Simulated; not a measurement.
# Ionising polonium step by step, Po⁶³⁺ to Po⁸³⁺

Aim: the successive ionisation energies of polonium, each ion in the ground configuration that NIST lists, set against the tabulated values. The LB94 potential has no energy functional, so minus the highest eigenvalue is the estimate.

Program: a radial shooting solver on a logarithmic mesh, Libxc functionals. Level of theory: Dirac Kohn-Sham, LB94 model potential, spin-unpolarised, spherical densities, finite nucleus; open shells fill j = l - 1/2 first. These are calculated values, not measurements, unless marked.

### Step 1. The atom as given

```
element             : polonium (Z = 84)
charges             : 63 to 83
first configuration : [Ar] 3d3
last configuration  : 1s1
```

LB94 adds a gradient term to the LDA potential that gives it a −1/r tail. It is a model potential with no energy functional, so Etot and Exc are not given.

### Step 2. Po⁶³⁺, [Ar] 3d3

Input:

```text
Z 84
configuration [Ar] 3d3
relativity Dirac
functional lda,pw
model_potential LB94
spin unpolarised
j_filling energy
nucleus finite rms 5.5628 fm
c 137.035999084
```

### Step 3. Po⁶⁴⁺, [Ar] 3d2

Settings, as their differences from step 2:

```diff
@@ -1,3 +1,3 @@
 Z 84
-configuration [Ar] 3d3
+configuration [Ar] 3d2 4s0 4p0
 relativity Dirac
```

### Step 4. Po⁶⁵⁺, [Ar] 3d1

Settings, as their differences from step 3:

```diff
@@ -1,3 +1,3 @@
 Z 84
-configuration [Ar] 3d2 4s0 4p0
+configuration [Ar] 3d1
 relativity Dirac
```

### Step 5. Po⁶⁶⁺, [Ar]

Settings, as their differences from step 4:

```diff
@@ -1,3 +1,3 @@
 Z 84
-configuration [Ar] 3d1
+configuration [Ar]
 relativity Dirac
```

### Step 6. Po⁶⁷⁺, [Ne] 3s2 3p5

Settings, as their differences from step 5:

```diff
@@ -1,3 +1,3 @@
 Z 84
-configuration [Ar]
+configuration [Ne] 3s2 3p5
 relativity Dirac
```

### Step 7. Po⁶⁸⁺, [Ne] 3s2 3p4

Settings, as their differences from step 6:

```diff
@@ -1,3 +1,3 @@
 Z 84
-configuration [Ne] 3s2 3p5
+configuration [Ne] 3s2 3p4
 relativity Dirac
```

### Step 8. Po⁶⁹⁺, [Ne] 3s2 3p3

Settings, as their differences from step 7:

```diff
@@ -1,3 +1,3 @@
 Z 84
-configuration [Ne] 3s2 3p4
+configuration [Ne] 3s2 3p3
 relativity Dirac
```

### Step 9. Po⁷⁰⁺, [Ne] 3s2 3p2

Settings, as their differences from step 8:

```diff
@@ -1,3 +1,3 @@
 Z 84
-configuration [Ne] 3s2 3p3
+configuration [Ne] 3s2 3p2
 relativity Dirac
```

### Step 10. Po⁷¹⁺, [Ne] 3s2 3p1

Settings, as their differences from step 9:

```diff
@@ -1,3 +1,3 @@
 Z 84
-configuration [Ne] 3s2 3p2
+configuration [Ne] 3s2 3p1 4s0 3d0
 relativity Dirac
```

### Step 11. Po⁷²⁺, [Ne] 3s2

Settings, as their differences from step 10:

```diff
@@ -1,3 +1,3 @@
 Z 84
-configuration [Ne] 3s2 3p1 4s0 3d0
+configuration [Ne] 3s2
 relativity Dirac
```

### Step 12. Po⁷³⁺, [Ne] 3s1

Settings, as their differences from step 11:

```diff
@@ -1,3 +1,3 @@
 Z 84
-configuration [Ne] 3s2
+configuration [Ne] 3s1 3p0 4s0
 relativity Dirac
```

### Step 13. Po⁷⁴⁺, [Ne]

Settings, as their differences from step 12:

```diff
@@ -1,3 +1,3 @@
 Z 84
-configuration [Ne] 3s1 3p0 4s0
+configuration [Ne] 3s0 3p0
 relativity Dirac
```

### Step 14. Po⁷⁵⁺, [He] 2s2 2p5

Settings, as their differences from step 13:

```diff
@@ -1,3 +1,3 @@
 Z 84
-configuration [Ne] 3s0 3p0
+configuration [He] 2s2 2p5 3s0 3p0
 relativity Dirac
```

### Step 15. Po⁷⁶⁺, [He] 2s2 2p4

Settings, as their differences from step 14:

```diff
@@ -1,3 +1,3 @@
 Z 84
-configuration [He] 2s2 2p5 3s0 3p0
+configuration [He] 2s2 2p4
 relativity Dirac
```

### Step 16. Po⁷⁷⁺, [He] 2s2 2p3

Settings, as their differences from step 15:

```diff
@@ -1,3 +1,3 @@
 Z 84
-configuration [He] 2s2 2p4
+configuration [He] 2s2 2p3 3s0 3p0
 relativity Dirac
```

### Step 17. Po⁷⁸⁺, [He] 2s2 2p2

Settings, as their differences from step 16:

```diff
@@ -1,3 +1,3 @@
 Z 84
-configuration [He] 2s2 2p3 3s0 3p0
+configuration [He] 2s2 2p2
 relativity Dirac
```

### Step 18. Po⁷⁹⁺, [He] 2s2 2p1

Settings, as their differences from step 17:

```diff
@@ -1,3 +1,3 @@
 Z 84
-configuration [He] 2s2 2p2
+configuration [He] 2s2 2p1
 relativity Dirac
```

### Step 19. Po⁸⁰⁺, [He] 2s2

Settings, as their differences from step 18:

```diff
@@ -1,3 +1,3 @@
 Z 84
-configuration [He] 2s2 2p1
+configuration [He] 2s2 2p0 3s0
 relativity Dirac
```

### Step 20. Po⁸¹⁺, [He] 2s1

Settings, as their differences from step 19:

```diff
@@ -1,3 +1,3 @@
 Z 84
-configuration [He] 2s2 2p0 3s0
+configuration [He] 2s1 2p0 3s0
 relativity Dirac
```

### Step 21. Po⁸²⁺, [He]

Settings, as their differences from step 20:

```diff
@@ -1,3 +1,3 @@
 Z 84
-configuration [He] 2s1 2p0 3s0
+configuration [He]
 relativity Dirac
```

### Step 22. Po⁸³⁺, 1s1

Settings, as their differences from step 21:

```diff
@@ -1,3 +1,3 @@
 Z 84
-configuration [He]
+configuration 1s1 2s0 2p0
 relativity Dirac
```

What does the calculation give? Wanted: for each run, species; configuration; −ε(HOMO); NIST; error.

As calculated:

| species | configuration | −ε(HOMO) (eV) | NIST (eV) | error (%) |
| --- | --- | --- | --- | --- |
| Po⁶³⁺ | [Ar] 3d3 | 7000.5 | 7015 (theory) | -0.2 |
| Po⁶⁴⁺ | [Ar] 3d2 | 7167.3 | 7191 (theory) | -0.3 |
| Po⁶⁵⁺ | [Ar] 3d1 | 7335.5 | 7350 (theory) | -0.2 |
| Po⁶⁶⁺ | [Ar] | 7804.6 | 7810 (theory) | -0.1 |
| Po⁶⁷⁺ | [Ne] 3s2 3p5 | 7950.8 | 7950 (theory) | +0.0 |
| Po⁶⁸⁺ | [Ne] 3s2 3p4 | 8097.8 | 8100 (theory) | -0.0 |
| Po⁶⁹⁺ | [Ne] 3s2 3p3 | 8245.7 | 8240 (theory) | +0.1 |
| Po⁷⁰⁺ | [Ne] 3s2 3p2 | 9079.0 | 9050 (theory) | +0.3 |
| Po⁷¹⁺ | [Ne] 3s2 3p1 | 9241.7 | 9220 (theory) | +0.2 |
| Po⁷²⁺ | [Ne] 3s2 | 9590.5 | 9550 (theory) | +0.4 |
| Po⁷³⁺ | [Ne] 3s1 | 9743.6 | 9710 (theory) | +0.3 |
| Po⁷⁴⁺ | [Ne] | 20645 | 20670 (theory) | -0.1 |
| Po⁷⁵⁺ | [He] 2s2 2p5 | 21034 | 21050 (theory) | -0.1 |
| Po⁷⁶⁺ | [He] 2s2 2p4 | 21427 | 21470 (theory) | -0.2 |
| Po⁷⁷⁺ | [He] 2s2 2p3 | 21821 | 21860 (theory) | -0.2 |
| Po⁷⁸⁺ | [He] 2s2 2p2 | 24893 | 24860 (theory) | +0.1 |
| Po⁷⁹⁺ | [He] 2s2 2p1 | 25356 | 25360 (theory) | -0.0 |
| Po⁸⁰⁺ | [He] 2s2 | 26046 | 25990 (theory) | +0.2 |
| Po⁸¹⁺ | [He] 2s1 | 26417 | 26390.4 (theory) | +0.1 |
| Po⁸²⁺ | [He] | 105306 | 105064.3 (theory) | +0.2 |
| Po⁸³⁺ | 1s1 | 106781 | 106983.4 (theory) | -0.2 |

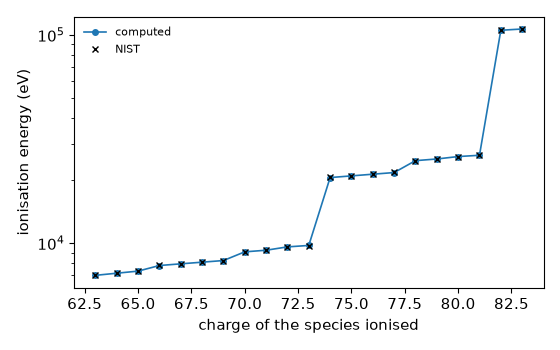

Ionisation energy against charge, on a logarithmic scale.

**Reading.** Reference values: NIST Atomic Spectra Database (exp. measured, semi-emp. semi-empirical, theory a theoretical value adopted there). The steepest step, after dividing by the final charge, comes at Po⁸²⁺ in [He], where the value goes from 26417 to 105306 eV. There the highest level belongs to another shell. Spin polarisation and multiplet splitting are left out.

Timing: 21 timed runs behind this needed 0.01 to 0.06 s of wall time each (median 0.03 s), on one thread (processor not recorded).
